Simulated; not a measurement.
**Zn₄O₅: geometry relaxation (part 2 of 4)**

Continued. System: Zn₄O₅ (slab, 27 atoms in the cell). Method: DFT PBE+D3(BJ), scalar-relativistic, plane waves, PAW, no spin polarisation; cutoff 420 eV, 3×3×1 k-mesh, Gaussian smearing of 0.05 eV. The structure derives from an entry of the Crystallography Open Database. The input holds or restrains some coordinates. It belongs to a series of runs on one base structure; here: 1 O3 a cell, flat, over a bridge O-Zn site.

Output, continued:
```
SCF iter   1: F=—  HF=-48336.224273 eV  |F-HF|=—  |Δ(HF+E_count)|=         —  Δρ=3.32e-3  dr2=3.36e-2  ethr=1.25e-4  p=-0.159 e·Å  D=-3.43e-2 V/Å  ΔV_dip=0.84 eV  dr2_dipole=2.30e-5  V_vac-E_F(+/−)=5.85/5.01 eV  ⟨swp⟩=2.2  Hψ=1487  notcnv=0  defer=104
efield: sawtooth ramp at fractional position 0.9903 (handed on by an earlier solve), width 0.0400; the density the first Hamiltonian is built on has a dipole p = -0.159 e·Å; the dipole correction subtracts the counter field D = -3.43e-2 V/Å, which shifts the + side's vacuum level by +0.84 eV against the − side's; the planar-averaged density in the ramp window peaks in size at 3.4e-6 e/Å³
preconditioner: auto → Resta (q_TF=auto, 2.204 Å⁻¹)  ε∞=3.8  [insulator: Δε(μ)=0.218 eV  Ē_g=11.794 eV  σ=0.050 eV  W_gap=1.00  n_scr=146 (ndim 8)  ℏωp=19.6 eV  f_vac=0.592  D(μ)=0.04/eV (n_scr^D=0)  ε∞_Penn≈3.8  vacuum switching on, ρ_ref=1.0e-2 e/Å³]
SCF iter   2: F=—  HF=-48336.227087 eV  |F-HF|=—  |Δ(HF+E_count)|=   2.81e-3  Δρ=2.94e-3  dr2=6.80e-2  ethr=1.44e-5  p=-0.155 e·Å  D=-3.33e-2 V/Å  ΔV_dip=0.82 eV  dr2_dipole=1.14e-3  V_vac-E_F(+/−)=5.82/5.01 eV  ⟨swp⟩=2.2  Hψ=1437  notcnv=0  defer=101
SCF iter   3: F=—  HF=-48336.220831 eV  |F-HF|=—  |Δ(HF+E_count)|=   6.26e-3  Δρ=1.49e-3  dr2=8.51e-3  ethr=1.44e-5  p=-0.163 e·Å  D=-3.51e-2 V/Å  ΔV_dip=0.86 eV  dr2_dipole=3.14e-4  V_vac-E_F(+/−)=5.86/4.99 eV  ⟨swp⟩=2.0  Hψ=1223  notcnv=0  defer=101
SCF iter   4: F=—  HF=-48336.220983 eV  |F-HF|=—  |Δ(HF+E_count)|=   1.51e-4  Δρ=9.89e-4  dr2=8.10e-3  ethr=3.63e-6  p=-0.156 e·Å  D=-3.35e-2 V/Å  ΔV_dip=0.82 eV  dr2_dipole=6.43e-4  V_vac-E_F(+/−)=5.84/5.01 eV  ⟨swp⟩=2.0  Hψ=1139  notcnv=0  defer=101
SCF iter   5: F=—  HF=-48336.220302 eV  |F-HF|=—  |Δ(HF+E_count)|=   6.81e-4  Δρ=1.68e-4  dr2=6.55e-5  ethr=3.46e-6  p=-0.161 e·Å  D=-3.46e-2 V/Å  ΔV_dip=0.85 eV  dr2_dipole=5.52e-7  V_vac-E_F(+/−)=5.85/5.00 eV  ⟨swp⟩=1.8  Hψ=924  notcnv=0  defer=101
SCF iter   6: F=—  HF=-48336.220390 eV  |F-HF|=—  |Δ(HF+E_count)|=   8.83e-5  Δρ=8.52e-5  dr2=2.12e-5  ethr=2.80e-8  p=-0.160 e·Å  D=-3.45e-2 V/Å  ΔV_dip=0.85 eV  dr2_dipole=5.06e-10  V_vac-E_F(+/−)=5.85/5.00 eV  ⟨swp⟩=2.4  Hψ=1232  notcnv=0  defer=101
SCF iter   7: F=—  HF=-48336.220394 eV  |F-HF|=—  |Δ(HF+E_count)|=   4.22e-6  Δρ=2.04e-5  dr2=3.55e-6  ethr=9.08e-9  p=-0.160 e·Å  D=-3.45e-2 V/Å  ΔV_dip=0.85 eV  dr2_dipole=1.26e-7  V_vac-E_F(+/−)=5.85/5.00 eV  ⟨swp⟩=2.0  Hψ=1188  notcnv=0  defer=101
SCF iter   8: F=—  HF=-48336.220394 eV  |F-HF|=—  |Δ(HF+E_count)|=   1.43e-8  Δρ=7.10e-6  dr2=3.02e-7  ethr=1.52e-9  p=-0.160 e·Å  D=-3.45e-2 V/Å  ΔV_dip=0.85 eV  dr2_dipole=2.15e-8  V_vac-E_F(+/−)=5.85/5.00 eV  ⟨swp⟩=2.0  Hψ=1144  notcnv=0  defer=101
SCF iter   9: F=—  HF=-48336.220395 eV  |F-HF|=—  |Δ(HF+E_count)|=   1.73e-7  Δρ=3.68e-6  dr2=1.05e-7  ethr=4.27e-11  p=-0.160 e·Å  D=-3.45e-2 V/Å  ΔV_dip=0.85 eV  dr2_dipole=5.10e-9  V_vac-E_F(+/−)=5.85/5.00 eV  ⟨swp⟩=17.0  Hψ=6248  notcnv=0
SCF iter  10: F=-48336.220395 eV  HF=-48336.220395 eV  |F-HF|=5.73e-9  |Δ(HF+E_count)|=   1.01e-8  Δρ=1.31e-6  dr2=1.24e-8  ethr=4.27e-11  p=-0.160 e·Å  D=-3.45e-2 V/Å  ΔV_dip=0.85 eV  dr2_dipole=6.04e-11  V_vac-E_F(+/−)=5.85/5.00 eV  ⟨swp⟩=9.6  Hψ=5178  notcnv=0
SCF 22 converged in 10 iterations: F = -48336.220395 eV  dr2 = 1.24e-8
relax step  22: F+E_penalty+E_count = -48336.22039462 eV  Δ(F+E_penalty+E_count) = -2.469e-4 eV  max|allowed force component| = 2.917e-2 eV/Å  Δτ_max = 0.0287 Å  (10 SCF iters, accepted)
```

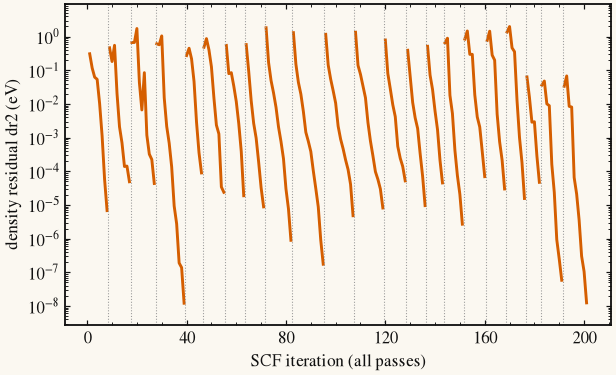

Convergence of the self-consistent field: density residual dr2 against the SCF iteration. The dotted lines part the SCF passes of the relaxation: geometry steps, rejected trials and re-solves on a re-selected basis. The 22 passes take 6 to 13 iterations each, 201 in all.

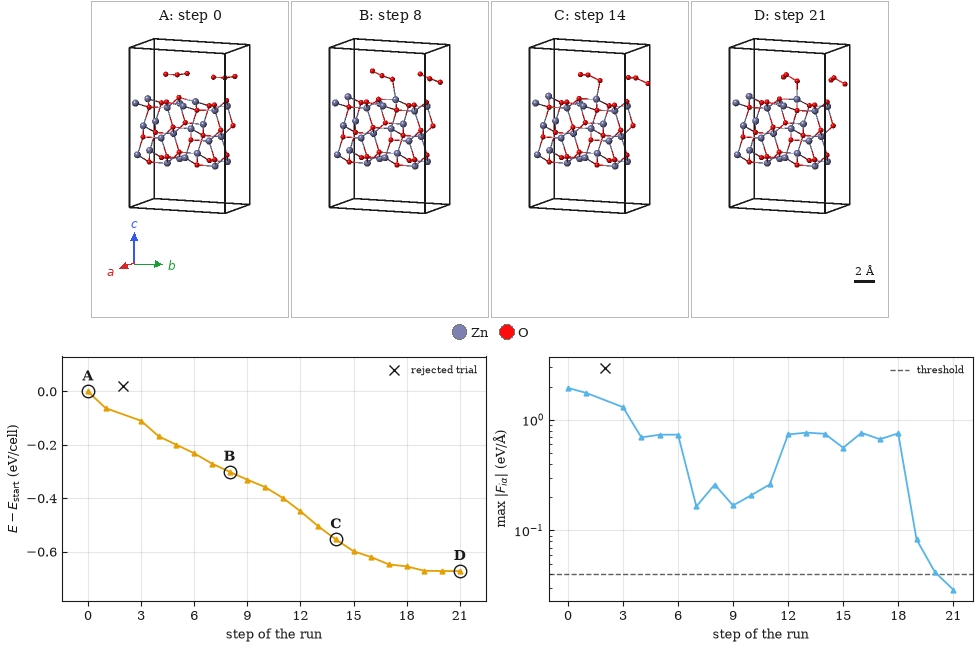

Frames of the restrained relaxation (ball-and-stick view of the 1 × 2 repeat of the cell, with the vacuum cut short (origin shifted), seen slightly off an axis) above the curves, on which the letters mark them (the first geometry is step 0 here and step 1 in the log).

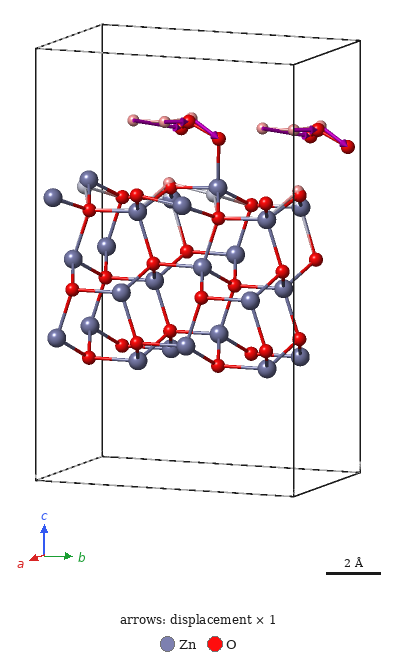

Start (faint) and end (solid) with the displacements as pink arrows, at true length (ball-and-stick view of the 1 × 2 repeat of the cell, with the vacuum cut short (origin shifted), seen slightly off an axis). O27 moves most: 2.20 Å. Largest moves by element: O 2.20 Å, Zn 0.31 Å. The lattice vectors keep their values. Among the contacts that change: Zn21–O25 2.988 → 2.057 Å, Zn21–O23 1.859 → 1.939 Å, O20–Zn21 1.928 → 1.966 Å, O16–Zn18 2.079 → 2.044 Å. New near contacts form: Zn21–O25 (2.99 → 2.06 Å). Among the angles that change: O19–Zn21–O23 118.8° → 109.0°, O20–Zn21–O23 118.8° → 109.8°, Zn14–O20–Zn21 99.3° → 107.9°. The energy falls by 0.672 eV per cell of the calculation in 21 geometry steps. The largest force component left free by the constraints goes from 1.9 to 0.029 eV/Å. The line search rejected the trial step at point 2 (counted from 0) and went back. (Atoms are counted from 1 in the order of the input.)

```
WARN: The output density's exchange-correlation potential varies sharply where the density is thin. Do not read a vacuum level from v_tot or v_xc, or from such a field of the output density. On a cell that repeats whose density bears no net charge and no dipole along the vacuum's axis use v_es (v_loc + v_h of the components); under efield.dipole_correction with no amplitude use v_es + v_field, which holds any external_charges[].barrier, or the levels of the report's work_function block, which leave it out; under a non-zero efield.amplitude the vacuum is tilted and has no level; on a cell that repeats and bears such a dipole with no correction it is tilted too, and efield.dipole_correction with no amplitude gives each side of its ramp a level where efield: is served; in a cell that repeats whose density bears a net charge (total_charge, or a fill off its count) it is curved and has none; of a slab under crystal.periodic whose density bears no net charge use v_es, which has a level on each side, short of where the two are joined; of another it falls or rises all the way out and has none; of a slab beside external_charges read slab_vacuum_level instead, which it has where they leave it neutral. The grid or the basis barely resolves most such structure, and the values can differ between equally converged runs; as a rule a tighter scf.convergence.dr2_threshold does not remove it. Where the density itself ripples (under the LDA too) a higher basis.ecutwfc lessens it. The files hold the spikes' plane waves up to the density's cutoff. Files: v_tot_of_output_density and the like, and their columns of v_z.tsv (output.write_potential); v_xc_of_output_density and the like, and their columns of v_comp_z.tsv (output.write_potential_components). Measured: with its Gaussian average of σ = 0.25 Å subtracted twice, the exchange-correlation potential is over 0.1 eV at 298 of the grid points where the equally averaged density (valence and model cores) is under 1e-3 e/Å³, and 0.497 eV at the most among them, at an averaged density of 8.7e-4 e/Å³. The input density's (outcome.potential() and, of a run that writes arrays, v_tot and v_xc) is over 0.1 eV, so measured, at 267 points of its own thin density, 0.496 eV at the most. See output.write_potential in the manual, Limitations
SCF converged after 10 iterations
Free energy (F): -48336.220395 eV
Harris-Foulkes:  -48336.220395 eV  (|F-HF|=5.73e-9)
Internal energy: -48336.220358 eV  (E = F + TS)
E sigma→0 (E₀):  -48336.220376 eV
Entropy (-TS):   -0.000037 eV (-0.001 meV/atom)
Fermi energy:    -0.734675 eV
Dipole field:    D = -0.034476 V/Å  (p = -0.160221 e·Å, saw-weighted, corrected)
Work function:   Φ+ = 5.8477 eV   Φ− = 5.0004 eV
Levels:          The Fermi level and band energies are counted from a zero that moves with the ramp; work functions are not
--- Per-component energies (eV) ---
  E_band       = -1594.271642
  E_kinetic    = 4173.358557
  E_local      = -258512.767004  (includes V_loc(G=0)·N_el)
  E_nonlocal   = 8149.286327
  E_hartree    = 125990.064846
  E_xc         = -2732.088183
  E_vxc        = -2008.883429  (∫ρ·V_xc dr)
  E_paw        = -24346.394594  (= ΣΔE_a)
  E_vpaw       = -5368.474030  (= ΣTr[D̂ρ^β])
  E_aug_tail   = 0.031757  (compensation charges beyond the density's cutoff)
  E_efield     = 0.002762  (sawtooth field / dipole correction)
  E_vefield    = -6.953321  (∫n·V_field dr)
  E_ewald      = 98946.573688
  E_disp       = -4.288513  (pairwise vdW)
  E_smearing   = -0.000037  (= −TS)
  E_closure    = -0.000000  (closes the sum)
  Σ components = -48336.220395   (vs F -48336.220395, Δ=0.00e0)
--- Forces (eV/Å), atoms counted from 1 ---
  atom   1  Zn     0.00101006    -1.34707558     1.13376050
  atom   2  Zn     0.00030105    -1.34859388     1.13615618
  atom   3  O     -0.00036794     0.71715019     0.12765221
  atom   4  O     -0.00093982     0.71909057     0.12357260
  atom   5  Zn     0.01017070     0.67322690    -0.80225471
  atom   6  Zn    -0.00771992     0.67323766    -0.81534628
  atom   7  O     -0.00750538     0.06486674    -0.97024412
  atom   8  O      0.00132020     0.06452488    -0.96871508
  atom   9  Zn     0.00552643    -0.18762955     0.21556664
  atom  10  Zn    -0.02762722    -0.16889291     0.25851775
  atom  11  O      0.06015377     0.04640233     0.32418050
  atom  12  O     -0.04358418     0.08990379     0.22993134
  atom  13  Zn     0.00216905     0.00188286     0.00077598
  atom  14  Zn    -0.00089019     0.00092419     0.00331264
  atom  15  O      0.00374989    -0.00089873    -0.00572984
  atom  16  O     -0.00234749     0.00146936    -0.00693415
  atom  17  Zn     0.00318547    -0.00870703     0.01532852
  atom  18  Zn     0.00236871    -0.00802346     0.00384615
  atom  19  O      0.00422715    -0.00201423    -0.00643374
  atom  20  O      0.00130279    -0.00527514    -0.01668868
  atom  21  Zn    -0.00380997     0.00563966     0.00931150
  atom  22  Zn    -0.00106632     0.00458097     0.01126181
  atom  23  O      0.00128609    -0.00189204    -0.01570571
  atom  24  O      0.00045352     0.01271531     0.00500456
  atom  25  O      0.00383869    -0.02916859     0.01342907
  atom  26  O     -0.00586442     0.02569088    -0.00470916
  atom  27  O      0.00067564     0.00691470     0.00110082
  max |Σ_I F_I| component: 5.27e-5 eV/Å
--- Band table (eV; the first three rows and the last of 5) ---
  k-point 0: bands = ["-28.1242", "-21.2452", "-19.0851", "-18.9003", "-18.7150", "-18.5851", "-18.5730", "-18.3134", "-18.2900", "-18.2263", "-18.0722", "-17.7290", "-17.1829", "-17.0047", "-14.5525", "-9.4794", "-8.8828", "-8.6859", "-7.3142", "-7.1236", "-7.1117", "-7.0810", "-7.0203", "-7.0176", "-6.9723", "-6.9073", "-6.9013", "-6.8319", "-6.7875", "-6.7438", "-6.7066", "-6.7033", "-6.6803", "-6.6365", "-6.5272", "-6.4818", "-6.4745", "-6.4522", "-6.4042", "-6.3785", "-6.3758", "-6.3604", "-6.3438", "-6.3232", "-6.3080", "-6.2519", "-6.2354", "-6.1808", "-6.1679", "-6.0952", "-6.0022", "-5.9233", "-5.9149", "-5.8967", "-5.8909", "-5.8507", "-5.7722", "-5.7596", "-5.7268", "-5.7218", "-5.6759", "-5.6527", "-5.6421", "-5.6198", "-5.6063", "-5.5952", "-5.5415", "-5.5120", "-5.4856", "-5.4554", "-5.3167", "-5.2994", "-5.2909", "-5.2183", "-5.1862", "-5.1739", "-5.1424", "-5.1175", "-5.1099", "-5.0918", "-4.9549", "-4.9222", "-4.8144", "-4.7048", "-4.6745", "-4.3168", "-4.2473", "-4.2022", "-4.0597", "-4.0120", "-3.9044", "-3.8330", "-3.7310", "-3.6199", "-3.4825", "-3.2554", "-3.1432", "-2.8769", "-2.8353", "-2.7725", "-2.6611", "-2.5134", "-2.4759", "-2.4185", "-2.1628", "-2.0779", "-2.0653", "-1.9466", "-1.8432", "-1.6464", "-1.6078", "-1.4986", "-1.4900", "-1.3329", "-1.1923", "-1.1199", "-0.8482", "-0.6210", "-0.0028", "1.1858", "2.6046", "2.6776", "3.9791", "4.0169", "4.3205", "4.6384", "4.7108", "4.7937", "4.9494", "5.0461", "5.4345", "5.4914", "5.7473", "6.0617", "6.1662", "6.4040", "6.5268", "6.5842", "6.6804", "6.7731", "6.9070", "7.0282", "7.1369", "7.3662"]
  k-point 1: bands = ["-28.1229", "-21.2558", "-18.9771", "-18.8469", "-18.6876", "-18.5544", "-18.5410", "-18.4278", "-18.3124", "-18.2466", "-18.1099", "-17.7358", "-17.2049", "-16.9953", "-14.5293", "-9.5130", "-8.8893", "-8.6460", "-7.3784", "-7.2207", "-7.1537", "-7.1436", "-7.1218", "-7.1024", "-7.0953", "-7.0784", "-7.0291", "-6.9713", "-6.9065", "-6.8894", "-6.8359", "-6.8116", "-6.6614", "-6.6386", "-6.6069", "-6.6052", "-6.5464", "-6.5445", "-6.5268", "-6.4786", "-6.4332", "-6.4247", "-6.4092", "-6.3733", "-6.3591", "-6.3474", "-6.2759", "-6.2182", "-6.1852", "-6.1701", "-6.1582", "-6.1060", "-6.0199", "-6.0077", "-5.9930", "-5.8967", "-5.8912", "-5.8833", "-5.7458", "-5.7370", "-5.7148", "-5.6988", "-5.6232", "-5.5845", "-5.5586", "-5.5310", "-5.4623", "-5.4555", "-5.4141", "-5.4087", "-5.3686", "-5.3252", "-5.3061", "-5.2973", "-5.2438", "-5.1595", "-5.1286", "-5.0892", "-4.8793", "-4.8404", "-4.7993", "-4.7144", "-4.6730", "-4.5092", "-4.4372", "-4.3742", "-4.1525", "-4.0960", "-3.7328", "-3.5697", "-3.3687", "-3.2765", "-3.1036", "-3.0373", "-3.0011", "-2.9658", "-2.8675", "-2.8262", "-2.7967", "-2.5903", "-2.5409", "-2.4536", "-2.4119", "-2.3416", "-2.3001", "-2.2581", "-2.1956", "-2.0163", "-1.9962", "-1.8974", "-1.8854", "-1.7918", "-1.4834", "-1.4363", "-1.3365", "-1.2402", "-0.9854", "-0.5731", "1.0635", "2.0116", "2.8494", "3.0737", "3.6766", "3.9470", "4.1236", "4.4259", "4.5706", "4.6968", "4.8097", "5.1071", "5.2079", "5.3201", "5.4763", "5.5716", "5.7625", "6.0130", "6.1431", "6.2853", "6.6511", "6.9674", "7.0806", "7.1523", "7.3110", "7.5183"]
```

Time and hardware: a run of the PBE+D3(BJ) relaxation behind this (27 atoms in its input) took 5.2 min of wall time on 8 threads of Intel Xeon Platinum 8259CL (Skylake/Cascade Lake), with a peak memory of 2.8 GiB. The command was `dft run input.yaml --threads 8 --pin off --max-ram 20480MiB --backend cpu --events-out ev --progress --plain --runs-dir out`. The host was shared, and the program was a development build.
